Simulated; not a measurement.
# Structure of Ga₂O₃

Ga₂O₃ (space group R3̄c, No. 167); a = 5.032 Å and c = 13.531 Å. This is the relaxed structure, by PBE with D3(BJ) dispersion.

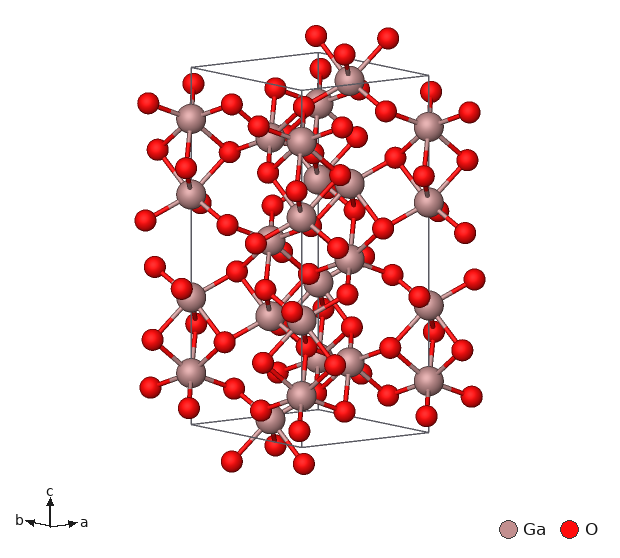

Thin lines mark the conventional cell. Atoms beyond the cell are drawn where they complete the neighbours of those inside.

**How many O atoms surround each Ga, and how far away?** Six O, three at 1.94 Å and three at 2.09 Å.

**And seen from O: to which atoms is it bound?** To four Ga.

**Which formula do these two numbers give?** Each Ga has 6 bonds to O and each O has 4 to Ga, so there are 6/4 O for each Ga: Ga₂O₃.

Measured cost: 20 s on 4 threads of Arm Neoverse V2, shared host (cell relaxation, PBE+D3(BJ), Ga2O3, 10 atoms, k-mesh 6×6×6, cutoff 420 eV).
